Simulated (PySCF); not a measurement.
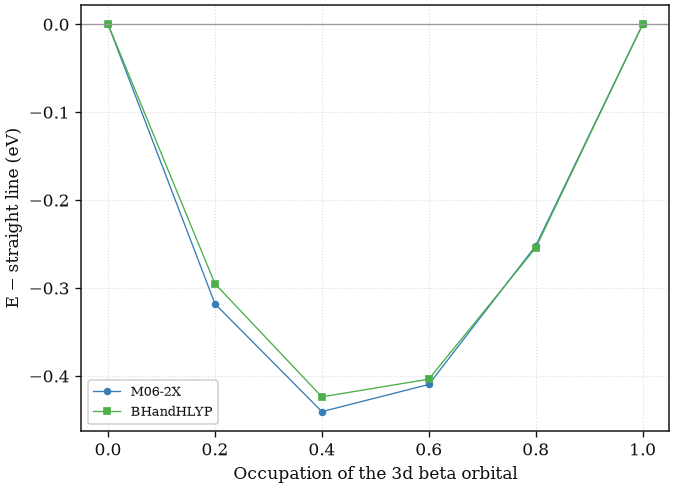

One 3d beta orbital of Ni⁺ ([Ar] 3d⁹) is emptied in steps. The plot gives the energy less the straight line between the integer ends. PySCF, aug-cc-pVTZ-DK, spin-free X2C-1e, unrestricted single determinants, no spin-orbit coupling.

**Describe the curvature of each method.**

M06-2X: convex (delocalisation error), largest departure −0.44 eV, removal energy 18.10 eV; BHandHLYP: convex (delocalisation error), largest departure −0.42 eV, removal energy 17.55 eV. The measured removal energy is 18.17 eV. The exact energy is a straight line between whole electron numbers.

Cost: of two timed runs behind this, the shorter needed 24 s of wall time and the longer 47 s, on one thread of Arm Neoverse V1. The hosts were shared with other jobs.
